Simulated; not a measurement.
**Geometry relaxation, with input and output: Ge₄N (part 1 of 2)**

The run: geometry relaxation of Ge₄N (slab, 5 atoms in the cell). Method and program: DFT PBE, scalar-relativistic, plane waves, PAW, PAW set soft_1, no spin polarisation.

The structure derives from an entry of the Crystallography Open Database. The input holds or restrains some coordinates. Forces given for the steps count only the free coordinates.

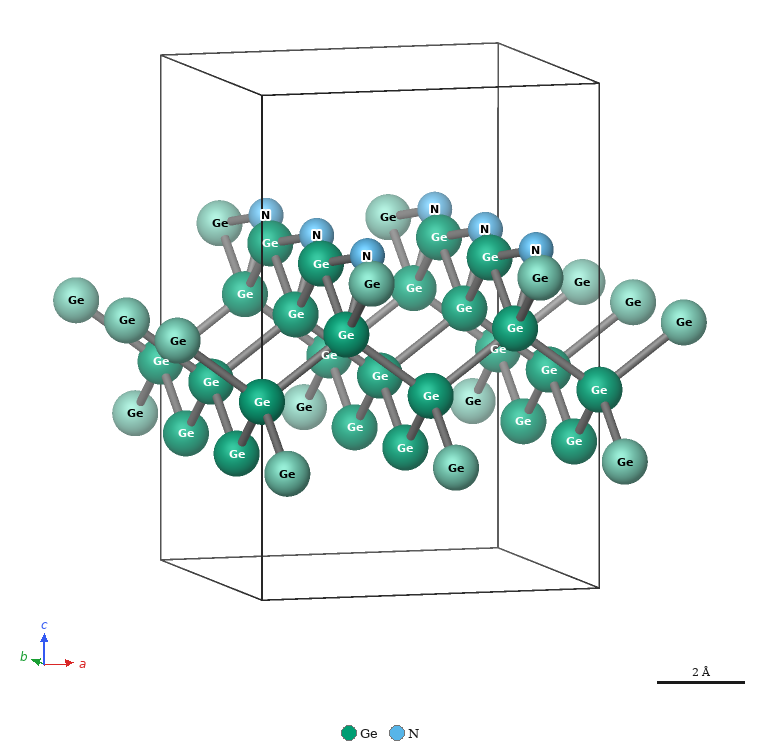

Fig. 1: The input geometry (ball-and-stick view of the 2 × 2 repeat of the cell, with the vacuum cut short, seen slightly off an axis; neighbours outside the cell are drawn fainter). An atom can appear more than once, as a periodic image. Near neighbours in the periodic cell (some may lie outside the picture): Ge has 2 Ge at 2.49 Å; Ge has 4 Ge at 2.49 to 2.53 Å; Ge has 4 Ge at 2.48 to 2.53 Å and 1 N at 1.89 Å; Ge has 2 Ge at 2.48 Å and 2 N at 2.14 Å; N has 3 Ge at 1.89 to 2.14 Å.

### Input file
```yaml
crystal:
  lattice:
    - [4.0740542166, 0.0, 0.0]
    - [0.0, 4.0740542166, 0.0]
    - [0.0, 0.0, 19.855756853]
  atoms:
    - { symbol: Ge, position: [0.0, 0.5, 0.2014529101] }
    - { symbol: Ge, position: [0.0, 0.0, 0.2739958855] }
    - { symbol: Ge, position: [0.5, 0.0, 0.3493666166] }
    - { symbol: Ge, position: [0.5, 0.5, 0.4208228835] }
    - { symbol: "N", position: [0.625, 1.0, 0.4410629533] }
basis:
  ecutwfc: 420
kpoints:
  mp_grid: { grid: [7, 7, 1] }
hamiltonian:
  xc: pbe
  pseudopotentials: { kind: paw, paw: { folder: soft_1 } }
scf:
  occupations: { method: gaussian, width: 0.1 }
output:
  forces: true
  eigenvalues: true
relax:
  adjacent_minimum: "off"
  f_tol: 0.025
  max_steps: 16
  constraints: [{ sites: [0, 1, 2, 3] }, { sites: [4], fix: xy }]
efield:
  axis: 3
  dipole_correction: true
  ramp_width: 0.04
```

Hardware: 2 threads of Intel Xeon (Granite Rapids), 32 GiB of memory available, shared host.

Run as:
```bash
dft run input.yaml --threads 2 --pin off --max-ram 6144MiB --backend cpu --events-out ev --progress --plain --runs-dir out
```

### What the program printed
```
Engine: dft, x86_64-unknown-linux-gnu
Pseudopotentials: kind: paw
Pseudopotential: Ge, paw, valence charge 14, recommended cutoff 420 eV (normal), [file]
Pseudopotential: N, paw, valence charge 5, recommended cutoff 420 eV (normal), [file]
Functional definition: PBE
  parameter kappa = 0.804
  parameter beta = 0.06672455060314922
  exchange = pbe_x(kappa = kappa, mu = beta*pi^2/3)
  correlation = pbe_c(beta = beta)
Crystal: 5 atoms, lattice volume = 329.564 Å³
Basis set: ecut = 420 eV, 6467 PW (Γ), exchange–correlation on 60×60×270 points (8 copies of the dense FFT grid, shifted against one another)
Bands: 37, of which v1, the nominal top of the filled ones, is band 31 counted from 1 (30 counted from 0)
Symmetry: 2 space group operations
Space group: Pm (ITA 6), of the structure as read, at distance tolerance 6.9e-5 Å
k-points: 16 of 49 (time reversal used)
Non-local potential: Ge, projectors of the file, l = 0: 2, l = 1: 2, l = 2: 3, l = 3: 1
Non-local potential: N, projectors of the file, l = 0: 2, l = 1: 2, l = 2: 1
PAW form: soft (Blöchl's): semilocal exchange-correlation on the pseudo side does not see the compensation charge
PAW one-centre angular grid: Ge, 590 points (default); XC on 64 Gauss nodes
PAW one-centre angular grid: N, 110 points (default); XC on 64 Gauss nodes
Initial density: superposition of atomic densities (neutral atoms: chi_scale 0, normalization atom)
Initial wavefunctions: pseudopotential atomic-orbital guess
Functional: x = pbe(κ = 0.804, μ = 0.2195149727645171), c = pbe(β = 0.06672455060314922)
SCF iter   1: F=—  HF=-17561.491886 eV  |F-HF|=—  |Δ(HF+E_count)|=         —  Δρ=4.83e-2  dr2=1.51e1  ethr=3.10e-3  p=-0.000 e·Å  D=-3.88e-7 V/Å  ΔV_dip=0.00 eV  dr2_dipole=1.46e0  V_vac-E_F(+/−)=5.92/5.92 eV  ⟨swp⟩=7.2  Hψ=2509  notcnv=0
efield: sawtooth ramp at fractional position 0.8013 (placed from the atoms, in the widest stretch of the axis that holds none; the zero of the levels goes with the place), width 0.0400; the density the first Hamiltonian is built on has a dipole p = -0.000 e·Å; the dipole correction subtracts the counter field D = -3.88e-7 V/Å, which shifts the + side's vacuum level by +0.00 eV against the − side's; the planar-averaged density in the ramp window peaks in size at 7.4e-7 e/Å³
preconditioner: auto → LDOS  [metal: Δε(μ)=0.071 eV  Ē_g=20.624 eV  σ=0.100 eV  W_gap=0.35  n_scr=48 (ndim 8)  ℏωp=16.0 eV  f_vac=0.603  D(μ)=3.94/eV (n_scr^D=8)  β→1.0]
SCF iter   2: F=—  HF=-17559.630341 eV  |F-HF|=—  |Δ(HF+E_count)|=    1.86e0  Δρ=3.30e-2  dr2=5.27e0  ethr=3.10e-3  p=-0.023 e·Å  D=-1.27e-2 V/Å  ΔV_dip=0.25 eV  dr2_dipole=6.92e-1  V_vac-E_F(+/−)=5.31/5.06 eV  ⟨swp⟩=4.3  Hψ=1119  notcnv=0  defer=22
SCF iter   3: F=—  HF=-17559.123826 eV  |F-HF|=—  |Δ(HF+E_count)|=   5.07e-1  Δρ=5.60e-3  dr2=2.02e-1  ethr=3.10e-3  p=-0.026 e·Å  D=-1.45e-2 V/Å  ΔV_dip=0.29 eV  dr2_dipole=1.46e-2  V_vac-E_F(+/−)=5.42/5.14 eV  ⟨swp⟩=2.9  Hψ=1007  notcnv=0  defer=21
SCF iter   4: F=—  HF=-17559.092458 eV  |F-HF|=—  |Δ(HF+E_count)|=   3.14e-2  Δρ=1.56e-3  dr2=1.77e-2  ethr=3.31e-4  p=-0.038 e·Å  D=-2.08e-2 V/Å  ΔV_dip=0.41 eV  dr2_dipole=3.68e-4  V_vac-E_F(+/−)=5.39/4.97 eV  ⟨swp⟩=2.0  Hψ=777  notcnv=0  defer=21
SCF iter   5: F=—  HF=-17559.092237 eV  |F-HF|=—  |Δ(HF+E_count)|=   2.22e-4  Δρ=8.08e-4  dr2=7.93e-3  ethr=2.90e-5  p=-0.044 e·Å  D=-2.41e-2 V/Å  ΔV_dip=0.48 eV  dr2_dipole=1.45e-3  V_vac-E_F(+/−)=5.36/4.89 eV  ⟨swp⟩=2.0  Hψ=707  notcnv=0  defer=21
SCF iter   6: F=—  HF=-17559.091941 eV  |F-HF|=—  |Δ(HF+E_count)|=   2.96e-4  Δρ=2.25e-4  dr2=5.19e-4  ethr=1.30e-5  p=-0.045 e·Å  D=-2.49e-2 V/Å  ΔV_dip=0.49 eV  dr2_dipole=3.72e-5  V_vac-E_F(+/−)=5.35/4.86 eV  ⟨swp⟩=1.0  Hψ=592  notcnv=0  defer=21
SCF iter   7: F=—  HF=-17559.091894 eV  |F-HF|=—  |Δ(HF+E_count)|=   4.65e-5  Δρ=7.75e-5  dr2=3.47e-5  ethr=8.51e-7  p=-0.046 e·Å  D=-2.54e-2 V/Å  ΔV_dip=0.50 eV  dr2_dipole=9.38e-7  V_vac-E_F(+/−)=5.35/4.84 eV  ⟨swp⟩=2.3  Hψ=771  notcnv=0  defer=21
SCF iter   8: F=-17559.091898 eV  HF=-17559.091903 eV  |F-HF|=5.29e-6  |Δ(HF+E_count)|=   8.73e-6  Δρ=3.09e-5  dr2=5.97e-6  ethr=2.56e-8  p=-0.046 e·Å  D=-2.55e-2 V/Å  ΔV_dip=0.51 eV  dr2_dipole=1.61e-7  V_vac-E_F(+/−)=5.35/4.84 eV  ⟨swp⟩=13.2  Hψ=2788  notcnv=0
SCF 1 converged in 8 iterations: F = -17559.091898 eV  dr2 = 5.97e-6
  greatest PAW one-centre occupation: 0.998 electrons in one spin orbital (limit 2), on the Ge atom at site 3 (counted from 0), in its partial waves of l = 2
relax step   1: F+E_penalty+E_count = -17559.09189792 eV  Δ(F+E_penalty+E_count) = +0.000e0 eV  max|allowed force component| = 7.471e-2 eV/Å  Δτ_max = 0.0000 Å  (8 SCF iters, dr2 threshold 1.56e-5 eV, accepted)
Initial density: handed on by an earlier stage of this run
Initial wavefunctions: those handed on with the density
iter 1 solved again at ethr=9.10e-8 eV; its pass at ethr=3.10e-3 eV (dr2=5.55e-5 eV) is discarded
SCF iter   1: F=—  HF=-17559.092054 eV  |F-HF|=—  |Δ(HF+E_count)|=         —  Δρ=1.14e-4  dr2=5.80e-5  ethr=9.10e-8  p=-0.046 e·Å  D=-2.55e-2 V/Å  ΔV_dip=0.51 eV  dr2_dipole=1.35e-6  V_vac-E_F(+/−)=5.35/4.84 eV  ⟨swp⟩=2.0  Hψ=1641  notcnv=0
efield: sawtooth ramp at fractional position 0.8013 (handed on by an earlier solve), width 0.0400; the density the first Hamiltonian is built on has a dipole p = -0.046 e·Å; the dipole correction subtracts the counter field D = -2.55e-2 V/Å, which shifts the + side's vacuum level by +0.51 eV against the − side's; the planar-averaged density in the ramp window peaks in size at 7.7e-7 e/Å³
preconditioner: auto → LDOS  [metal: Δε(μ)=0.047 eV  Ē_g=20.652 eV  σ=0.100 eV  W_gap=0.26  n_scr=48 (ndim 8)  ℏωp=16.0 eV  f_vac=0.617  D(μ)=4.00/eV (n_scr^D=8)  β→1.0]
SCF iter   2: F=—  HF=-17559.092039 eV  |F-HF|=—  |Δ(HF+E_count)|=   1.56e-5  Δρ=5.91e-5  dr2=1.02e-5  ethr=9.10e-8  p=-0.046 e·Å  D=-2.52e-2 V/Å  ΔV_dip=0.50 eV  dr2_dipole=1.18e-7  V_vac-E_F(+/−)=5.34/4.84 eV  ⟨swp⟩=2.0  Hψ=980  notcnv=0
SCF iter   3: F=—  HF=-17559.092040 eV  |F-HF|=—  |Δ(HF+E_count)|=   1.46e-6  Δρ=1.30e-5  dr2=1.15e-6  ethr=1.67e-8  p=-0.046 e·Å  D=-2.53e-2 V/Å  ΔV_dip=0.50 eV  dr2_dipole=5.92e-8  V_vac-E_F(+/−)=5.34/4.84 eV  ⟨swp⟩=2.0  Hψ=980  notcnv=0
SCF iter   4: F=—  HF=-17559.092040 eV  |F-HF|=—  |Δ(HF+E_count)|=   3.67e-7  Δρ=5.15e-6  dr2=2.25e-7  ethr=1.88e-9  p=-0.046 e·Å  D=-2.53e-2 V/Å  ΔV_dip=0.50 eV  dr2_dipole=2.06e-8  V_vac-E_F(+/−)=5.34/4.84 eV  ⟨swp⟩=2.0  Hψ=979  notcnv=0
SCF iter   5: F=-17559.092041 eV  HF=-17559.092041 eV  |F-HF|=9.82e-11  |Δ(HF+E_count)|=   1.14e-7  Δρ=1.32e-6  dr2=1.91e-8  ethr=1.64e-10  p=-0.046 e·Å  D=-2.53e-2 V/Å  ΔV_dip=0.50 eV  dr2_dipole=2.78e-9  V_vac-E_F(+/−)=5.34/4.84 eV  ⟨swp⟩=8.6  Hψ=2153  notcnv=0
SCF 2 converged in 5 iterations: F = -17559.092041 eV  dr2 = 1.91e-8
relax step   2: F+E_penalty+E_count = -17559.09204054 eV  Δ(F+E_penalty+E_count) = -1.426e-4 eV  max|allowed force component| = 4.380e-2 eV/Å  Δτ_max = 0.0023 Å  (5 SCF iters, accepted)
SCF iter   1: F=—  HF=-17559.092063 eV  |F-HF|=—  |Δ(HF+E_count)|=         —  Δρ=1.60e-4  dr2=1.15e-4  ethr=1.89e-6  p=-0.046 e·Å  D=-2.53e-2 V/Å  ΔV_dip=0.50 eV  dr2_dipole=4.81e-6  V_vac-E_F(+/−)=5.34/4.84 eV  ⟨swp⟩=2.0  Hψ=1013  notcnv=0
efield: sawtooth ramp at fractional position 0.8013 (handed on by an earlier solve), width 0.0400; the density the first Hamiltonian is built on has a dipole p = -0.046 e·Å; the dipole correction subtracts the counter field D = -2.53e-2 V/Å, which shifts the + side's vacuum level by +0.50 eV against the − side's; the planar-averaged density in the ramp window peaks in size at 6.2e-7 e/Å³
preconditioner: auto → LDOS  [metal: Δε(μ)=0.051 eV  Ē_g=20.653 eV  σ=0.100 eV  W_gap=0.28  n_scr=48 (ndim 8)  ℏωp=16.0 eV  f_vac=0.617  D(μ)=3.98/eV (n_scr^D=8)  β→1.0]
SCF iter   2: F=—  HF=-17559.092036 eV  |F-HF|=—  |Δ(HF+E_count)|=   2.73e-5  Δρ=7.23e-5  dr2=1.32e-5  ethr=1.89e-7  p=-0.045 e·Å  D=-2.49e-2 V/Å  ΔV_dip=0.50 eV  dr2_dipole=4.23e-8  V_vac-E_F(+/−)=5.33/4.84 eV  ⟨swp⟩=2.0  Hψ=887  notcnv=0
SCF iter   3: F=—  HF=-17559.092112 eV  |F-HF|=—  |Δ(HF+E_count)|=   7.58e-5  Δρ=1.50e-5  dr2=2.13e-6  ethr=2.17e-8  p=-0.045 e·Å  D=-2.50e-2 V/Å  ΔV_dip=0.50 eV  dr2_dipole=3.10e-7  V_vac-E_F(+/−)=5.34/4.84 eV  ⟨swp⟩=2.0  Hψ=740  notcnv=0
SCF iter   4: F=—  HF=-17559.092113 eV  |F-HF|=—  |Δ(HF+E_count)|=   7.99e-7  Δρ=5.94e-6  dr2=2.98e-7  ethr=3.50e-9  p=-0.045 e·Å  D=-2.49e-2 V/Å  ΔV_dip=0.50 eV  dr2_dipole=5.29e-8  V_vac-E_F(+/−)=5.33/4.84 eV  ⟨swp⟩=2.3  Hψ=785  notcnv=0
SCF iter   5: F=-17559.092113 eV  HF=-17559.092113 eV  |F-HF|=3.37e-8  |Δ(HF+E_count)|=   1.03e-7  Δρ=1.49e-6  dr2=4.16e-8  ethr=1.64e-10  p=-0.045 e·Å  D=-2.49e-2 V/Å  ΔV_dip=0.50 eV  dr2_dipole=1.15e-8  V_vac-E_F(+/−)=5.33/4.84 eV  ⟨swp⟩=8.8  Hψ=2195  notcnv=0
SCF 3 converged in 5 iterations: F = -17559.092113 eV  dr2 = 4.16e-8
relax step   3: F+E_penalty+E_count = -17559.09211266 eV  Δ(F+E_penalty+E_count) = -7.212e-5 eV  max|allowed force component| = 7.176e-6 eV/Å  Δτ_max = 0.0033 Å  (5 SCF iters, accepted)
```

Cost: the PBE relaxation behind this (5 atoms in its input) needed 11 s on 2 threads of Intel Xeon 6975P-C (Granite Rapids). The machine was shared, and the program was a development build.
